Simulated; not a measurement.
# MoSe₂: from ε₂ to the dielectric constant ε∞

MoSe₂ (space group P6₃/mmc, No. 194), a = 3.288 Å and c = 12.900 Å. The program computed the response with PBE, for independent particles, on a mesh of 9 × 9 × 2 k-points, with Gaussian lines of 0.17 eV full width. The field points along the optic axis.

All transitions between bands add to the electrons' share of the dielectric constant, ε∞, each weighted by the inverse of its energy.

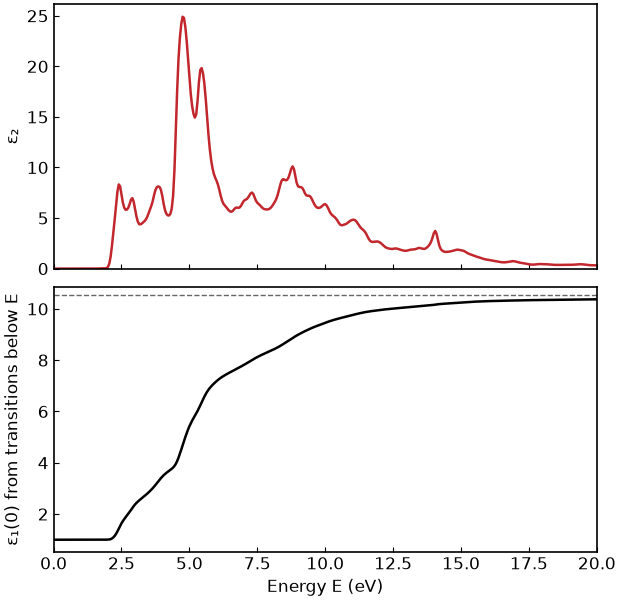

The lower curve adds up the transitions by ε₁(0) = 1 + (2/π) ∫ ε₂(E)/E dE, from zero to the energy on the axis. The dashed line marks where the run's own curve of ε₁ starts, 10.53. Half of what exceeds 1 is reached at 5.2 eV; transitions above 8 eV add 2.15. The integral ends at 10.37, so a small part comes from transitions beyond the plot. Weighted with E instead of 1/E, the same integral counts electrons: up to 20 eV it comes to 17.9 electrons for each MoSe₂.

Without local fields ε∞ as a rule comes out larger than with them. PBE as a rule gives too small a gap, and with it too large a dielectric constant.

Cost of the run (SCF and optical response, PBE, MoSe2, 6 atoms, k-mesh 8×8×2, cutoff 420 eV, dense mesh 9×9×2): 96 s of wall time on 4 threads of Arm Neoverse V2, shared host.
